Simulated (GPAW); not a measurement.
TiHg

Input

```
from ase.dft.bandgap import bandgap
from ase.io import read, write
from ase.units import Bohr, GPa
from gpaw import GPAW, PW, setup_paths
from gpaw.elf import elf_from_dft_calculation

setup_paths.insert(0, '.')

atoms = read('TiHg.xyz')

calc = GPAW(mode=PW(600),
            xc='PBEsol',
            kpts={'size': (9, 9, 7), 'gamma': True},
            occupations={'name': 'methfessel-paxton', 'order': 0, 'width': 0.02},
            nbands=23,
            convergence={'density': 1e-05, 'energy': 1e-05},
            maxiter=150,
            txt='gpaw.txt')
atoms.calc = calc
energy = atoms.get_potential_energy()
forces = atoms.get_forces()
stress = atoms.get_stress()
calc.write('gs.gpw')
write('result.traj', atoms)
print(f'Energy: {energy:.6f} eV')
print('Forces (eV/A):')
print(forces.round(4))
print('Stress (GPa):', (stress / GPa).round(3))
print('Fermi level:', round(calc.get_fermi_level(), 4), 'eV')
print(f'Gap: {bandgap(calc)[0]:.4f} eV, direct: {bandgap(calc, direct=True)[0]:.4f} eV')

# fields on the real-space grid
write('density.cube', atoms, data=calc.get_pseudo_density() * Bohr**3)
write('potential.cube', atoms, data=calc.get_electrostatic_potential())
write('elf.cube', atoms, data=elf_from_dft_calculation(calc).data)
```

Command:

```sh
gpaw-setup -f PBEsol Hg Ti
OMP_NUM_THREADS=1 python run.py
```

Below, planes, directions and counts refer to the conventional cell (a = 3.01 Å, b = 3.01 Å, c = 4.04 Å, α = 90.00°, β = 90.00°, γ = 90.00°).

Space group P4/mmm; computed pressure about −2 GPa in this cell.

All numbers below come from Kohn-Sham DFT of a periodic cell, PBEsol, PAW data sets made by gpaw-setup for the functional in GPAW.

### What will maps of the valence pseudo-density and electron localisation function show?

Ti–Hg (2.93 Å): ρ at the midpoint is about 0.23 e/Å³, with its minimum of 0.2 e/Å³ about 1.3 Å from Ti; the ELF is about 0.30 at the midpoint.
Hg–Hg (3.01 Å): ρ at the midpoint is about 0.25 e/Å³; the ELF is about 0.20 at the midpoint; no shared electron pair shows on this line.
Ti–Ti (3.01 Å): ρ is about 0.17 e/Å³ halfway; the ELF is about 0.30 at the midpoint: no shared electron pair shows on this line.

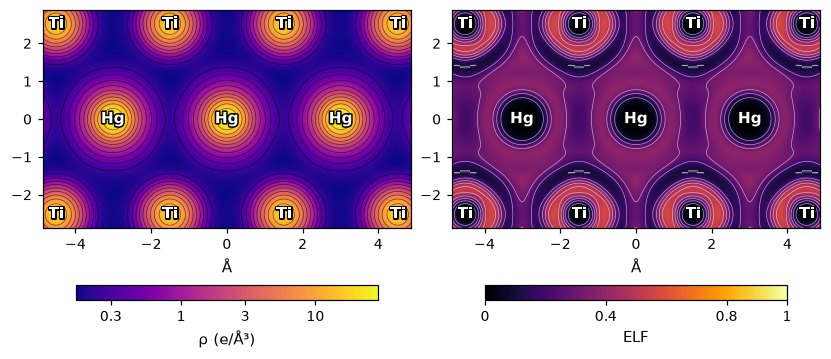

Computed valence pseudo-density and electron localisation function on the (101̄) plane of the conventional cell, in this order. 

The density is the valence pseudo-density of a PAW calculation; it isn't the true density close to the nuclei.

The PBEsol single point behind this (2 atoms in its input) took 36 s (wall time) on one thread of Arm Neoverse V2. The host was shared with other jobs, which can slow a run.
